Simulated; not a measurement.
# Surface and inner atoms of Au: density of states

A free-standing slab of Au with (100) faces, 8 atomic layers thick. Calculated with the PBEsol functional (a plane-wave cutoff of 420 eV and 18 × 18 × 1 k-points). Curves are smoothed (Gaussian, σ = 0.15 eV).

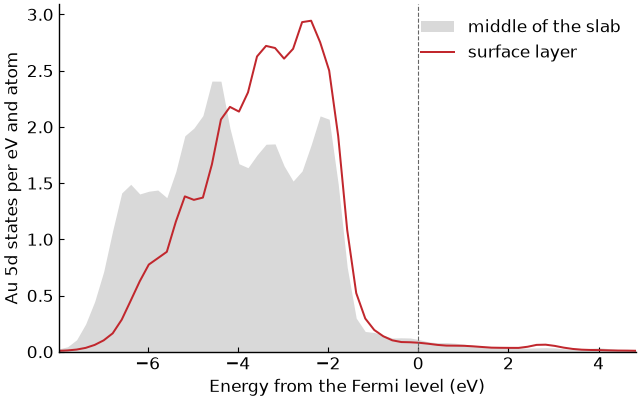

In the range drawn the filled Au 5d states of a surface atom lie at −3.48 eV on average, those of an atom in the middle of the slab at −4.14 eV. At the Fermi level the surface atom has 0.080 Au 5d states per eV, the inner one 0.11. The slab keeps the crystal's own surface cell. The real face rebuilds itself, which changes the states at the Fermi level.

Spin–orbit coupling is left out; it splits the Au 5d level in two, over 1 eV apart. So thin a slab has no true bulk in its middle.

Run time: 27 s on 4 threads of Arm Neoverse V2, shared host (SCF, states at listed k-points, fields at the nuclei and DOS, PBEsol, Au, 8 atoms, k-mesh 18×18×1, cutoff 420 eV).
